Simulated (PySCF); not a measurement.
# C₁₃H₉FO: NMR shifts

Wanted: NMR shifts for C₁₃H₉FO (`O=C(F)c1ccc(-c2ccccc2)cc1`).

Programs: PySCF 2.14.0, with routines of our own; each step states its level. All values are computed. Atoms count from 0.

**The experiment to reproduce.**

Mengjie Cen, Xi Yang, Shanshan Zhang, Liguang Gan, Long Liu, Tieqiao Chen, Facile synthesis of acyl fluorides through deoxyfluorination of carboxylic acids (Electronic Supplementary Information) reports, for a solution: 19F shift of F2 in CDCl3 against CFCl3 18.1 ppm.

The runs below are set against these values where they give the same quantity.

### 1 The starting structure

24 atoms, charge 0, multiplicity 1; geometry from: GFN2-xTB.

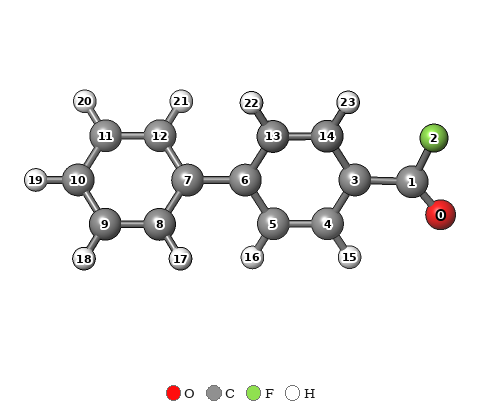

The starting geometry (oxygen red, carbon grey, fluorine green, hydrogen white).

### 2 NMR shifts: GIAO KT3/pcSseg-1

Job settings and geometry (Å):

```
{"job": {"kind": "nmr", "xc": "KT3", "basis": "pcSseg-1", "pop": false}, "charge": 0, "multiplicity": 1}
O     -5.155263    -0.251172    -1.253246
C     -4.481046    -0.271273    -0.278148
F     -5.099325    -0.387596     0.941511
C     -3.030120    -0.187797    -0.156143
C     -2.280185     0.026847    -1.316256
C     -0.907775     0.117644    -1.245640
C     -0.248201    -0.015498    -0.021808
C      1.215587     0.077447     0.052808
C      1.903274     1.049311    -0.670994
C      3.280966     1.134161    -0.597457
C      3.992829     0.247408     0.193054
C      3.318659    -0.724464     0.913229
C      1.940342    -0.805670     0.850447
C     -1.003691    -0.237710     1.130586
C     -2.378847    -0.317146     1.071845
H     -2.798771     0.123383    -2.258186
H     -0.332251     0.271999    -2.145881
H      1.351196     1.754536    -1.274753
H      3.801135     1.897222    -1.156959
H      5.069315     0.312307     0.245344
H      3.869902    -1.421306     1.526841
H      1.421164    -1.576177     1.401192
H     -0.501453    -0.325692     2.082282
H     -2.954482    -0.478904     1.970867
```

Level: GIAO KT3/pcSseg-1 NMR shielding, non-relativistic, gas phase.

On the command line:

```sh
> OMP_NUM_THREADS=1 python large_run.py task.json out
```

The driver reads the jobs from task.json and runs them one after another.

The program printed:

```text
start: PBE on a coarse grid of 20888 points
cycle   1  E = -674.6391082220  dE =  2.467e+00  |g| = 1.077e+00  |ddm| = 5.319e+00
cycle   2  E = -673.5936272367  dE =  1.045e+00  |g| = 2.512e+00  |ddm| = 3.394e+00
cycle   3  E = -674.7998789002  dE = -1.206e+00  |g| = 6.231e-01  |ddm| = 2.721e+00
cycle   4  E = -674.8764234165  dE = -7.654e-02  |g| = 1.605e-01  |ddm| = 7.073e-01
cycle   5  E = -674.8790040646  dE = -2.581e-03  |g| = 9.034e-02  |ddm| = 1.869e-01
cycle   6  E = -674.8806502052  dE = -1.646e-03  |g| = 2.545e-02  |ddm| = 1.183e-01
cycle   7  E = -674.8807902331  dE = -1.400e-04  |g| = 1.058e-02  |ddm| = 3.457e-02
cycle   8  E = -674.8808170692  dE = -2.684e-05  |g| = 3.491e-03  |ddm| = 1.395e-02
final grid: 197798 points
cycle   9  E = -686.2842322073  dE = -2.995e-02  |g| = 2.106e-01  |ddm| = 9.778e-01
cycle  10  E = -686.2611762017  dE =  2.306e-02  |g| = 4.193e-01  |ddm| = 6.340e-01
cycle  11  E = -686.2902788316  dE = -2.910e-02  |g| = 6.609e-02  |ddm| = 4.447e-01
cycle  12  E = -686.2911328580  dE = -8.540e-04  |g| = 1.587e-02  |ddm| = 6.673e-02
cycle  13  E = -686.2911770309  dE = -4.417e-05  |g| = 3.806e-03  |ddm| = 1.799e-02
cycle  14  E = -686.2911796796  dE = -2.649e-06  |g| = 2.011e-03  |ddm| = 7.455e-03
cycle  15  E = -686.2911810030  dE = -1.323e-06  |g| = 4.245e-04  |ddm| = 2.311e-03
cycle  16  E = -686.2911814012  dE = -3.982e-07  |g| = 2.256e-04  |ddm| = 7.463e-04
cycle  17  E = -686.2911814745  dE = -7.330e-08  |g| = 5.123e-05  |ddm| = 2.798e-04
converged SCF energy = -686.2911814745

GIAO shielding tensors (ppm)
atom      isotropic    diamagn.    paramagn.     s11        s22        s33       span
  0 O      -62.592     402.994    -465.585   -275.875   -170.456    258.556    534.431
  1 C       29.569     246.704    -217.136    -65.883     41.373    113.216    179.099
  2 F      144.316     478.472    -334.156    -78.820    220.651    291.117    369.937
  3 C       67.524     263.024    -195.500    -15.663     60.369    157.866    173.530
  4 C       56.973     252.849    -195.876    -41.310     39.846    172.382    213.692
  5 C       62.554     252.287    -189.732    -29.257     52.996    163.924    193.181
  6 C       41.870     258.506    -216.636    -38.485      0.157    163.939    202.424
  7 C       49.620     257.165    -207.546    -30.920     15.153    164.625    195.545
  8 C       62.873     250.216    -187.343    -31.180     54.302    165.497    196.677
  9 C       61.924     251.824    -189.901    -38.372     51.524    172.619    210.991
 10 C       62.213     251.506    -189.293    -39.108     51.932    173.814    212.922
 11 C       61.949     251.753    -189.804    -38.355     51.602    172.599    210.954
 12 C       62.759     250.235    -187.476    -31.260     54.248    165.290    196.549
 13 C       62.527     251.855    -189.328    -29.366     53.114    163.833    193.200
 14 C       58.569     249.773    -191.204    -33.572     37.729    171.549    205.120
 15 H       23.520      33.733     -10.213     19.500     23.549     27.512      8.012
 16 H       24.208      35.575     -11.366     19.570     23.608     29.447      9.877
 17 H       24.302      35.014     -10.712     19.857     23.478     29.570      9.712
 18 H       24.271      29.647      -5.376     20.831     24.872     27.111      6.279
 19 H       24.319      27.994      -3.675     21.132     25.142     26.681      5.550
 20 H       24.272      29.623      -5.351     20.829     24.875     27.112      6.283
 21 H       24.298      34.919     -10.621     19.839     23.466     29.589      9.750
 22 H       24.247      35.159     -10.912     19.586     23.612     29.543      9.957
 23 H       23.638      32.009      -8.372     19.303     23.630     27.980      8.677
```

Wall time 23 s (1 thread of Arm Neoverse V1, shared host); peak memory 0.53 GiB.

The references, computed at this level on geometries of the same kind, shield at (ppm): 1H TMS 31.76, 13C TMS 184.7, 19F CFCl3 142.4, 17O H2O 330.8. Their shielding less the atom's gives the shift. The references are single molecules in the gas phase, so shifts against H2O, NH3, PH3, H3PO4 or CFCl3 are not on the usual liquid scales and can be off by tens of ppm. Atoms listed in one row are averaged.

```csv
atoms,environment,σ (ppm),δ (ppm),measured
C1,carbonyl carbon,29.6,155.2,–
C6,substituted aromatic carbon,41.9,142.9,–
C7,substituted aromatic carbon,49.6,135.1,–
"C4, C14",aromatic CH,57.8,127.0,–
"C9, C11",aromatic CH,61.9,122.8,–
C10,aromatic CH,62.2,122.5,–
"C5, C13",aromatic CH,62.5,122.2,–
"C8, C12",aromatic CH,62.8,121.9,–
C3,substituted aromatic carbon,67.5,117.2,–
"H15, H23",hydrogen on an aromatic CH,23.58,8.18,–
"H16, H22",hydrogen on an aromatic CH,24.23,7.53,–
"H18, H20",hydrogen on an aromatic CH,24.27,7.49,–
"H17, H21",hydrogen on an aromatic CH,24.30,7.46,–
H19,hydrogen on an aromatic CH,24.32,7.44,–
O0,carbonyl oxygen,-62.6,393.4,–
F2,fluorine bonded to C,144.3,-1.9,18.1
```

Measured values: solution, CDCl3; Mengjie Cen, Xi Yang, Shanshan Zhang, Liguang Gan, Long Liu, Tieqiao Chen, Facile synthesis of acyl fluorides through deoxyfluorination of carboxylic acids (Electronic Supplementary Information), against CFCl3.

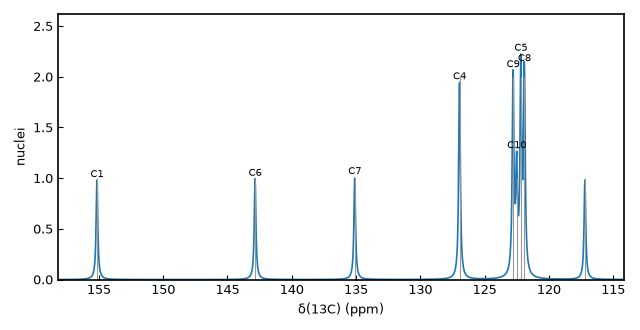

13C lines at the computed shifts, without couplings. Lines are broadened to a width of 0.15 ppm (Lorentzian).

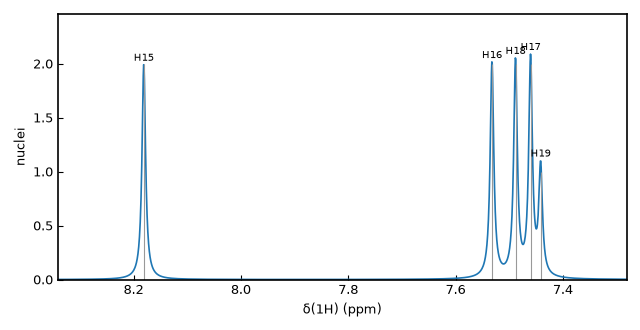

1H lines at the computed shifts, without couplings. Lines are broadened to a width of 0.01 ppm (Lorentzian).

Ring of atoms C3, C4, C5, C6, C13, C14: NICS(0) -7.7, NICS(1) -10.1, NICS(1)zz -24.4 ppm (means of both faces).

Ring of atoms C7, C8, C9, C10, C11, C12: NICS(0) -8.1, NICS(1) -10.5, NICS(1)zz -26.7 ppm (means of both faces).

### 3 Results

| quantity | value |
| --- | --- |
| 13C shifts against TMS (KT3/pcSseg-1, means over atoms taken as alike) | 155.2, 142.9, 135.1, 127.0, 122.8, 122.5, 122.2, 121.9, 117.2 ppm |
| 1H shifts against TMS (KT3/pcSseg-1, means over atoms taken as alike) | 8.18, 7.53, 7.49, 7.46, 7.44 ppm |
| 17O shifts against H2O (KT3/pcSseg-1) | 393.4 ppm |
| 19F shifts against CFCl3 (KT3/pcSseg-1) | -1.9 ppm |
| measured, and computed on the same scale | F2 δ 18.1, -1.9 ppm |

In words: At KT3/pcSseg-1: Shielding is most anisotropic at O0 (span 534 ppm, paramagnetic term -466 ppm). The one measured 19F shift is missed by -20.0 ppm (computed less measured, unscaled). Vibration, temperature and solvent are missing from the calculation, and it holds one conformer, so part of the miss against the measured shifts is not the functional's. NICS(1)zz of -24 ppm above the planar ring from C3 marks a diatropic (aromatic) ring current. NICS(1)zz of -27 ppm above the planar ring from C7 marks a diatropic (aromatic) ring current.
